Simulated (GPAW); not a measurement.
# Local fields in the response of BiBrO

BiBrO in the tetragonal space group P4/nmm, with a = 3.916 Å and c = 8.077 Å. GPAW computed the response with LDA, with local fields in the random-phase approximation (RPA), on a mesh of 8 × 8 × 4 k-points, with Lorentzian lines of 0.40 eV full width, widened afterwards by a Gaussian of 0.48 eV to dampen the ripples of the k-mesh. The field points across the optic axis.

An outer field makes the electrons answer unevenly within the cell, and that unevenness acts back on them. Leaving it out gives the dashed curve.

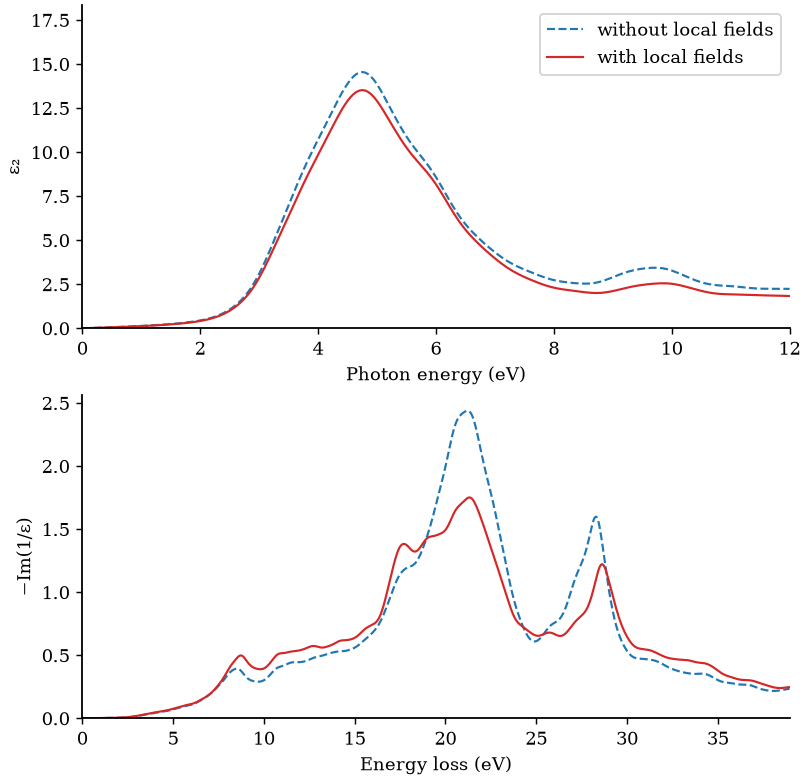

Local fields take the electrons' dielectric constant ε∞ from 8.10 to 7.51, a change of −7.2 %. Over the range shown they shrink the area under ε₂ by 10 %. The tallest peak of ε₂ stays near 4.8 eV while its height goes from 14.5 to 13.5. In the loss function the tallest peak is 1.75 high at 21.3 eV with them, 2.44 at 21.2 eV without.

Small bumps, above all near the onset, can be left over from the k-mesh. The attraction between electron and hole is left out; it would move strength to lower energies. LDA as a rule gives too small a gap, while the missing spin–orbit coupling, sizeable for Bi, as a rule widens it.

The run (GPAW, whole script, LDA, BiBrO, 6 atoms, k-mesh 8×8×4, cutoff 600 eV, screening cutoff 50 eV) took 2.6 min on 4 MPI ranks of Intel Xeon 6975P-C (Granite Rapids), shared host.
